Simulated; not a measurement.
# Functionals, potentials and the resistivity of Tm (P6_3/mmc), part 2 of 4

Each step names its level of theory.

So far. Step 2 (Tight relaxation): The largest force is now zero by symmetry and the largest stress component 0.0025 GPa. Step 3 (Relaxing tightly for phonons (PBEsol, norm-conserving …): The largest force is now zero by symmetry and the largest stress component 0.0073 GPa, small enough for phonons.

**4. Electron–phonon run: PBEsol at its own relaxed cell (continued)**

Level of this step: DFT PBEsol, scalar-relativistic, plane waves, norm-conserving pseudopotentials, 4f of the trivalent lanthanide in the core.

The Eliashberg function α²F has structure finer than the step of the table below, so its rows give means over 1 meV, whole bins alone (the curve runs from 0.06 to 15.3 meV). Peaks (meV: height): α²F 6.7: 0.527, 9.9: 0.409, 12.7: 0.619; α²F tr 6.7: 0.649, 9.9: 0.466, 12.7: 0.735.

The Eliashberg function α²F by phonon energy; means over each step:

```
phonon energy (meV)      α²F   α²F tr
                  1   6.0e-5   5.9e-6
                  2  0.00102   3.6e-4
                  3  0.00473  0.00219
                  4   0.0123  0.00780
                  5   0.0295   0.0216
                  6    0.134    0.137
                  7    0.486    0.585
                  8    0.356    0.422
                  9    0.291    0.290
                 10    0.378    0.420
                 11    0.324    0.351
                 12    0.306    0.342
                 13    0.468    0.560
                 14    0.116    0.128
```

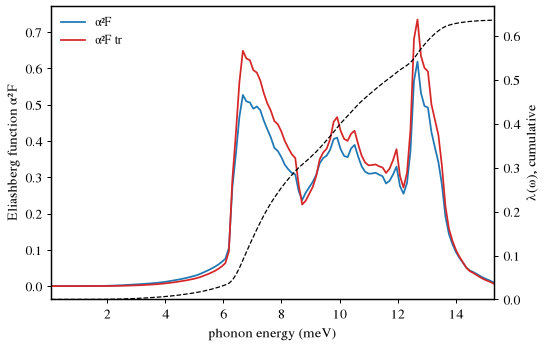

Eliashberg function α²F, plotted against phonon energy. The dashed line is the running λ.

Phonon-limited, linearised Boltzmann equation on a 12x12x8 mesh. Table of resistivity by temperature; values in μΩ cm:

```
temperature (K)  along x  along z
             20    0.427    0.226
             50     5.98     3.35
             80     12.6     7.00
            100     16.8     9.31
            150     26.8     14.9
            200     36.5     20.3
            273     50.7     28.1
            300     55.9     31.0
            400     75.5     41.8
            500     95.5     52.5
            600      116     63.4
            800      157     85.3
```

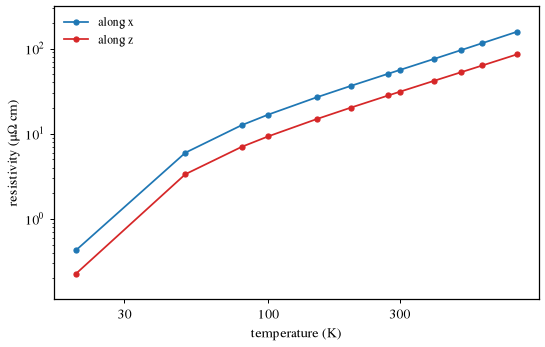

Resistivity against temperature.

Resistivity, by row:

```
T (K)  ρ_xx (μΩ cm)    ρ_yy    ρ_zz  ρ by Ziman's lowest order, mean  ρ by relaxation times, mean  within 2 % of the coarser mesh
   20        0.4267  0.4267  0.2263                           0.5839                       0.3703                              no
   50         5.983   5.983   3.347                            5.627                        4.849                              no
   80         12.58   12.58   7.001                            11.23                        10.11                              no
  100         16.76   16.76   9.311                            14.84                        13.46                              no
  150         26.77   26.77   14.86                             23.6                        21.49                              no
  200         36.53   36.53   20.29                            32.18                        29.32                              no
  273         50.67   50.67   28.14                            44.67                        40.69                              no
  300         55.91   55.91   31.04                             49.3                         44.9                              no
  400         75.51   75.51   41.77                            66.68                        60.64                              no
  500         95.51   95.51   52.53                            84.47                        76.68                              no
  600         115.9   115.9   63.36                            102.7                        92.99                              no
  800         157.3   157.3   85.31                            140.2                        126.2                              no
```

Some points of the scattering mesh along the symmetry lines, up to three branches each (those of largest λ), at most 39 rows; the frequencies are those of the scattering step, which can differ from the solved and plainly interpolated ones; single rows converge slowly. Mode couplings:

```
    q1      q2     q3  branch  ħω (meV)     λ_q  half width (meV)
0.3333       0      0       1      6.68  0.0904            0.0193
0.3333       0      0       3     10.67  0.0984            0.0534
0.3333       0      0       5     12.02   0.137            0.0943
0.3333  0.3333      0       1      10.3   0.186            0.0939
0.3333  0.3333      0       2      10.3   0.186            0.0939
0.3333  0.3333      0       6     13.38   0.128             0.109
     0       0  0.125       3         3  0.0911           0.00391
     0       0  0.125       4       8.5  0.0904            0.0311
     0       0  0.125       5       8.5  0.0904            0.0311
0.0833       0    0.5       3      6.54  0.0743            0.0151
0.0833       0    0.5       4      6.54  0.0743            0.0151
0.0833       0    0.5       5      10.9  0.0728            0.0412
0.4167       0    0.5       1      8.27   0.189            0.0617
0.4167       0    0.5       2      8.27   0.189            0.0617
0.4167       0    0.5       3      9.28   0.105            0.0433
  0.25    0.25    0.5       1      6.47   0.304            0.0609
  0.25    0.25    0.5       2      6.47   0.304            0.0609
  0.25    0.25    0.5       3      11.2  0.0831            0.0497
   0.5       0  0.375       1      7.81   0.204            0.0593
   0.5       0  0.375       3      9.27   0.165            0.0675
   0.5       0  0.375       5      12.3   0.154             0.111
0.3333  0.3333    0.5       1      6.14   0.387            0.0696
0.3333  0.3333    0.5       2      6.14   0.387            0.0696
0.3333  0.3333    0.5       5     12.71   0.101            0.0776
0.3333  0.3333      0       1      10.3   0.186            0.0939
0.3333  0.3333      0       2      10.3   0.186            0.0939
0.3333  0.3333      0       6     13.38   0.128             0.109
```

Largest shares of lambda; single rows converge slowly. Strongest modes:

```
     q1      q2     q3  star  branch  ħω (meV)     λ_q  half width (meV)
   0.25  0.3333  0.375    24       1     6.316  0.3341           0.06358
 0.1667  0.3333  0.375    24       1     6.497  0.2863           0.05766
   0.25  0.3333  0.375    24       2     6.938   0.272           0.06246
 0.1667  0.3333   0.25    24       1     6.683  0.2575           0.05486
   0.25  0.3333   0.25    24       1     7.081  0.2527           0.06045
0.08333  0.4167  0.375    24       1      7.11  0.2386           0.05755
 0.1667  0.3333  0.375    24       2     7.545  0.2314           0.06283
0.08333  0.4167   0.25    24       1     6.918    0.23           0.05252
```

300 K. Table of cumulative share of the conductivity by mean free path:

```
mean free path (nm)  along x  along z
              0.794  0.00354  0.00117
              0.891  0.00524  0.00484
                  1  0.00585  0.00545
               1.12  0.00807  0.00672
               1.26   0.0250   0.0181
               1.41   0.0428   0.0497
               1.58    0.121    0.121
               1.78    0.227    0.262
               2.00    0.273    0.404
               2.24    0.328    0.557
               2.51    0.528    0.748
               2.82    0.611    0.777
               3.16    0.764    0.850
               3.55    0.849    0.915
               3.98    0.986    0.980
```

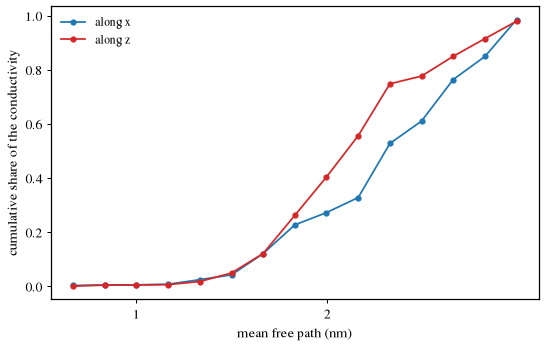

Cumulative share of the conductivity against mean free path.

Resistivity by mesh:

```
   mesh  T (K)  mean rho (μΩ cm)
12x12x8     20            0.3599
12x12x8    300             47.62
12x12x8    800             133.3
  6x6x4     20            0.4539
  6x6x4    300             63.12
  6x6x4    800             166.8
```

Harmonic. Thermo, by row:

```
T (K)  F_vib (meV/atom)  S (J/mol-atom/K)  C_V (J/mol-atom/K)
    0             15.49                 0                   0
   50             13.88             9.615               15.76
  100               5.2             23.02               22.02
  150             -9.27              32.3               23.58
  200            -27.87             39.18               24.16
  250            -49.62              44.6               24.44
  300            -73.93             49.07               24.59
  350            -100.4             52.87               24.68
  400            -128.6             56.17               24.74
  450            -158.5             59.09               24.78
  500            -189.8              61.7               24.81
  550            -222.4             64.07               24.84
  600            -256.2             66.23               24.85
  650              -291             68.22               24.86
  700            -326.9             70.06               24.88
  750            -363.6             71.78               24.88
  800            -401.2             73.38               24.89
  850            -439.7             74.89                24.9
  900            -478.9             76.32                24.9
  950            -518.8             77.66               24.91
 1000            -559.3             78.94               24.91
```

No LO-TO term; unit eigenvectors of the mass-weighted matrix. Modes at Γ:

```
mode  frequency (cm⁻¹)  symmetry
   1               0.0   unnamed
   2               0.0   unnamed
   3               0.0   unnamed
   4              77.1       E2g
   5              77.1       E2g
   6             126.3       B1g
```

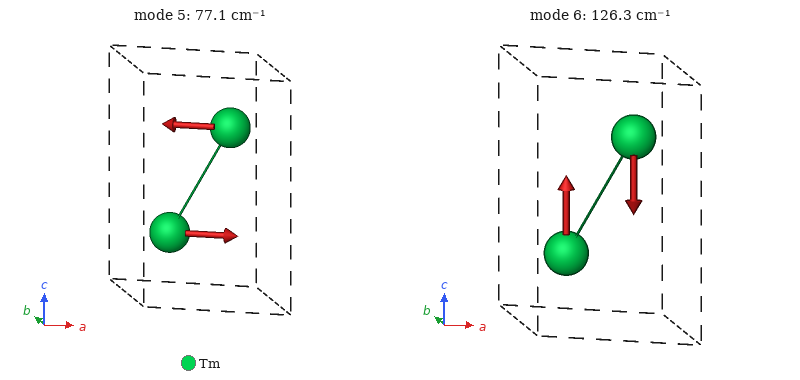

Displacement patterns of modes 5 and 6 at Γ; arrows are exaggerated.

Some states were left unconverged by the eigensolver. By its own test the run is not converged in the mesh. λ = 0.636 and 47.6 μΩ cm at 300 K. The run's own test puts 42 % between its two finest meshes on the component of the resistivity at 300 K that moves most, so it is not converged.

**5. Resistivity: the database cell, unrelaxed**

The base functional is run at the starting cell, unrelaxed, so that the lattice constant is the database's and not the functional's.

This step: DFT PBE, scalar-relativistic, plane waves, norm-conserving pseudopotentials, 4f of the trivalent lanthanide in the core.

Input file input.yaml:

```yaml
crystal:
  lattice:
    - [3.5375, 0.0, 0.0]
    - [-1.76875, 3.0635648659, 0.0]
    - [0.0, 0.0, 5.5546]
  atoms:
    - { symbol: Tm, position: [0.3333333333, 0.6666666667, 0.25] }
    - { symbol: Tm, position: [0.6666666667, 0.3333333333, 0.75] }
kpoints:
  mp_grid: { grid: [9, 9, 4] }
hamiltonian:
  xc: pbe
  pseudopotentials:
    kind: nc
    paw: { Tm: "pseudopotentials/pbe/nc/lanthanide_3plus/Tm.nc.paw" }
scf:
  occupations: { method: methfessel_paxton, width: 0.2 }
output:
  eigenvalues: true
phonons:
  method: dfpt
  qmesh: [3, 3, 2]
  temperatures: { t_max: 1000, t_step: 50 }
  qpath:
    path:
      - [[0.0, 0.0, 0.0], [0.5, 0.0, 0.0], [0.33333333, 0.33333333, 0.0], [0.0, 0.0, 0.0], [0.0, 0.0, 0.5], [0.5, 0.0, 0.5], [0.33333333, 0.33333333, 0.5], [0.0, 0.0, 0.5]]
      - [[0.5, 0.0, 0.5], [0.5, 0.0, 0.0]]
      - [[0.33333333, 0.33333333, 0.5], [0.33333333, 0.33333333, 0.0]]
    npoints: 10
  electrical_resistivity:
    mesh: [12, 12, 8]
    temperatures: [20.0, 50.0, 80.0, 100.0, 150.0, 200.0, 273.0, 300.0, 400.0, 500.0, 600.0, 800.0]
  superconductivity: { mesh: [12, 12, 8], eliashberg_equations: false }
```

The run is started by

```sh
$ dft run input.yaml --threads 4 --pin off --max-ram 10240MiB --backend cpu --events-out ev --progress --plain --runs-dir out
```

Numbers of over 12 decimals in the logs are rounded to 6 here.

Output:

```text
[...]
Crystal: 2 atoms, lattice volume = 60.197 Å³
Basis set: ecut = 680.284656 eV, 2429 PW (Γ), exchange–correlation on 64×64×96 points (8 copies of the dense FFT grid, shifted against one another)
Bands: 15, of which v1, the nominal top of the filled ones, is band 11 counted from 1 (10 counted from 0)
Symmetry: 24 space group operations
k-points: 36 of 324
[...]
SCF iter   1: F=—  HF=-2495.757998 eV  |F-HF|=—  |Δ(HF+E_count)|=         —  Δρ=1.43e-2  dr2=1.78e-1  ethr=3.10e-3  ⟨swp⟩=4.6  Hψ=2368  notcnv=0
[...]
SCF iter   9: F=-2495.721906 eV  HF=-2495.721906 eV  |F-HF|=0.00e0  |Δ(HF+E_count)|=    0.00e0  S|Δr|=    0.00e0  Δρ=2.18e-8  dr2=2.58e-13  ethr=1.00e-12  ⟨swp⟩=5.0  Hψ=1996  notcnv=0
SCF 1 converged in 9 iterations: F = -2495.721906 eV  dr2 = 2.58e-13
[...]
SCF iter   1: F=—  HF=-2495.757998 eV  |F-HF|=—  |Δ(HF+E_count)|=         —  Δρ=1.43e-2  dr2=1.78e-1  ethr=3.10e-3  ⟨swp⟩=4.6  Hψ=2368  notcnv=0
[...]
SCF iter   9: F=-2495.721906 eV  HF=-2495.721906 eV  |F-HF|=4.55e-13  |Δ(HF+E_count)|=  4.55e-13  S|Δr|=    0.00e0  Δρ=2.24e-8  dr2=2.72e-13  ethr=1.00e-12  ⟨swp⟩=2.0  Hψ=1075  notcnv=0
SCF 2 converged in 9 iterations: F = -2495.721906 eV  dr2 = 2.72e-13
[...]
SCF converged after 9 iterations
[...]
Free energy (F): -2495.721906 eV
[...]
Internal energy: -2495.725542 eV  (E = F + TS)
E sigma→0 (E₀):  -2495.722815 eV
Entropy (-TS):   0.003636 eV (1.818 meV/atom)
Fermi energy:    10.187795 eV
[...]
--- Band table (eV; the first three rows and the last of 36) ---
  k-point 0: bands = [... 7 lower, -14.8893, 4.5048, 7.8624, 11.0184, 12.2192, 12.2192, 12.5842, 12.9340]
  k-point 1: bands = [... 7 lower, -14.9449, 4.9551, 7.3961, 10.8556, 12.0578, 12.0578, 12.1402, 12.5891]
  k-point 2: bands = [... 7 lower, -14.9773, 6.1291, 6.1291, 11.2729, 11.2729, 12.1354, 12.1354, 12.1354]
  k-point 35: bands = [... 7 lower, -14.9972, 9.5909, 9.5909, 9.7332, 9.7332, 10.6032, 10.6032, 13.3730]
[...]
ASR residual: 1.674e-5 → 0.000e0 eV/Å²; symmetrization residual: 5.684e-14 eV/Å²
  ASR residual per site (eV/Å²): 1.67e-5 1.67e-5
  Γ frequencies (cm⁻¹): 0.00 0.00 0.00 72.71 72.71 117.16
--- Phonons (arbitrary-q DFPT): 6 irreducible q on the 3×3×2 mesh ---
[...]
interpolated dispersion: 93 rows × 6 modes
[...]
--- Electrical resistivity: potentials and phonons of a 3×3×2 supercell ---
[...]
at the Fermi level of each mesh (of a tensor a third of its trace):
[...]
12×12×8                     1.6704              4.0693    0.5970    0.6668           8.649
          6×6×4                     1.7753              3.6856    0.6177    0.7168           8.699
  resistivity on the deck's mesh, µΩ·cm:
[...]
20.00     4.0692e-1              no     4.8978e-1     4.8978e-1     2.4121e-1       6.6024e-1         4.2575e-1
     50.00      5.6810e0              no      6.7653e0      6.7653e0      3.5124e0        6.2642e0          5.3867e0
     80.00      1.1831e1              no      1.4107e1      1.4107e1      7.2789e0        1.2413e1          1.1111e1
    100.00      1.5710e1              no      1.8738e1      1.8738e1      9.6550e0        1.6367e1          1.4737e1
    150.00      2.5024e1              no      2.9845e1      2.9845e1      1.5384e1        2.5969e1          2.3456e1
    200.00      3.4128e1              no      4.0684e1      4.0684e1      2.1017e1        3.5420e1          3.1987e1
    273.00      4.7343e1              no      5.6398e1      5.6398e1      2.9234e1        4.9216e1          4.4381e1
    300.00      5.2243e1              no      6.2221e1      6.2221e1      3.2287e1        5.4355e1          4.8978e1
    400.00      7.0541e1              no      8.3963e1      8.3963e1      4.3696e1        7.3659e1          6.6156e1
    500.00      8.9131e1              no      1.0604e2      1.0604e2      5.5305e1        9.3443e1          8.3604e1
    600.00      1.0799e2              no      1.2842e2      1.2842e2      6.7125e1        1.1368e2          1.0129e2
    800.00      1.4617e2              no      1.7358e2      1.7358e2      9.1348e1        1.5520e2          1.3701e2
[...]
vibrations of 18 cells: unjudged by the run; compare a larger repeat
[...]
--- Superconductivity: potentials and phonons of a 3×3×2 supercell ---
[...]
mesh         λ    ħω_log (meV)  μ* declared at (meV)
        12×12×8    0.5970           8.649                9.277
          6×6×4    0.6177           8.699                9.327
  λ by the species' shares of the modes' patterns: Tm 0.5970
[...]
0.08      2.770         2.850             -             -             -             -              -
      0.10      2.261         2.321             -             -             -             -              -
      0.12      1.799         1.842             -             -             -             -              -
      0.13      1.586         1.623             -             -             -             -              -
      0.14      1.387         1.418             -             -             -             -              -
      0.16      1.030         1.052             -             -             -             -              -
      0.20      0.489         0.498             -             -             -             -              -
[...]
vibrations of 18 cells: unjudged by the run; compare a larger repeat
[...]
```

Wall time 4.4 min (4 threads of Arm Neoverse V2, shared host); peak memory 2.2 GiB; 17 min of CPU time.

This step gave:

- volume per atom: 30.10 Å³
- zero point energy: 0.03018 eV/cell
- highest frequency, solved or plainly interpolated: 117.5 cm⁻¹
- Debye temperature (second moment): 156 K
- resistivity at 300 K: 52.24 μΩ cm, mean of the axes
- coupling constant λ: 0.597
- density of states at the Fermi level: 1.67 states/eV a spin and cell
- log mean phonon energy ħω_log: 8.649 meV
- transport coupling constant λ_tr: 0.6562, 0.6562, 0.688 (xx, yy, zz)
- Drude plasma energy: 3.519, 3.519, 4.991 eV (xx, yy, zz)
- resistivity times mean free path: 14.09, 14.09, 6.698 × 10⁻¹⁶ Ω m² (xx, yy, zz)
- second-moment phonon energy ħω₂: 9.277 meV
- coupling λ by branch: 0.15, 0.125, 0.0983, 0.0865, 0.0799, 0.0576 (branches by rank of frequency)

The Eliashberg function α²F has structure finer than the step of the table below, so its rows give means over 1 meV, whole bins alone (the curve runs from 0.056 to 14.3 meV). Peaks (meV: height): α²F 6.7: 0.649, 10.4: 0.396, 12.3: 0.591; α²F tr 6.7: 0.809, 10.4: 0.443, 12.3: 0.727.

The Eliashberg function α²F by phonon energy; means over each step:

```
phonon energy (meV)      α²F   α²F tr
                  1   7.0e-5   1.6e-5
                  2  0.00121   4.1e-4
                  3  0.00527  0.00246
                  4   0.0138  0.00857
                  5   0.0328   0.0239
                  6    0.100   0.0953
                  7    0.496    0.603
                  8    0.352    0.402
                  9    0.297    0.303
                 10    0.356    0.403
                 11    0.306    0.335
                 12    0.425    0.509
                 13    0.272    0.318
```

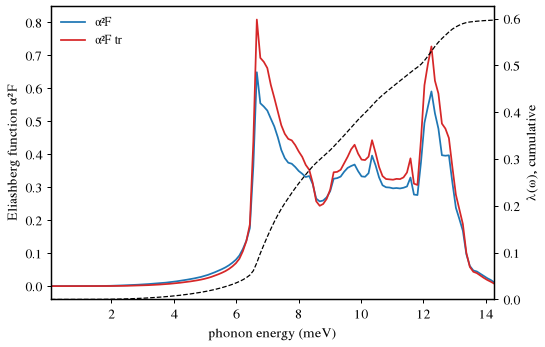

Eliashberg function α²F, plotted against phonon energy. The dashed line is the running λ.

Some states were left unconverged by the eigensolver. By its own test the run is not converged in the mesh. λ = 0.597 and 52.2 μΩ cm at 300 K. This session holds no earlier run at the same level of theory and cell to set it against. The run's own test puts 33 % between its two finest meshes on the component of the resistivity at 300 K that moves most, so it is not converged.

**6. Tight relaxation (PBE, norm-conserving pseudopotentials)**

The cell is relaxed at this level, with tight thresholds.

input.yaml, the sections that differ from step 5:

```yaml
crystal:
  lattice:
    - [3.5475145145, 0.0, 0.0]
    - [-1.7737572573, 3.0722376899, 0.0]
    - [0.0, 0.0, 5.5011629892]
  atoms:
    - { symbol: Tm, position: [0.3333333333, 0.6666666667, 0.25] }
    - { symbol: Tm, position: [0.6666666667, 0.3333333333, 0.75] }
kpoints:
  mp_grid: { grid: [9, 9, 6] }
output:
  forces: true
  stress: true
  eigenvalues: true
relax:
  adjacent_minimum: "off"
  f_tol: 0.001
  max_steps: 60
  cell: { stress_tol: 0.01 }
# hamiltonian, scf: as in step 5
# phonons: removed
```

Output:

```text
[the first part of the log is left out]
  E_kinetic    = 622.851743
  E_local      = -1195.201492  (includes V_loc(G=0)·N_el)
  E_nonlocal   = -35.658813
  E_hartree    = 365.059061
  E_xc         = -633.282876
  E_vxc        = -420.445595  (∫ρ·V_xc dr)
  E_ewald      = -1619.484666
  E_smearing   = 0.001978  (= −TS)
  E_closure    = -0.000000  (closes the sum)
  Σ components = -2495.715066   (vs F -2495.715066, Δ=0.00e0)
[...]
--- Stress (GPa, compression-positive) ---
        0.001736      -0.000000       0.000000
       -0.000000       0.001736       0.000000
        0.000000       0.000000       0.002490
  P = ⅓ Tr σ = 0.0020 GPa (0.020 kbar)
--- Band table (eV; the first three rows and the last of 48) ---
[...]
--- Relaxed structure (2 steps of the walk, 2 accepted, 1 SCFs on fresh bases) ---
[...]
cell:  # Å, volume = 59.9363 Å³
    - [3.547034, 2.8863561762722733e-11, 0.0]
    - [-1.773517, 3.071822, 0.0]
    - [0.0, 0.0, 5.500833]
  atoms:
    - { symbol: Tm, position: [0.333333, 0.666667, 0.250000] }
    - { symbol: Tm, position: [0.666667, 0.333333, 0.750000] }
```

It took 3.5 s on 4 threads; peak memory 0.36 GiB; 13 s of CPU time.

Little changed from the start: no atom moved by 0.005 Å and no cell edge by 0.1 %.

Numbers from this step:

```yaml
pressure: 0.001988 GPa
volume_per_atom: 29.97 Å³
```

The largest force is now zero by symmetry and the largest stress component 0.0025 GPa, small enough for phonons.

(Continued in part 3 of 4.)

[Logs are printed without paths, hosts, clocks, repeated set-up lines and the standing remarks that a program may print on its own settings, such as how far it seeks lower states.]

[Hosts, paths, dates, database ids (printed as entryN), source tags and the programs' standing remarks are cut or masked in the printed files.]
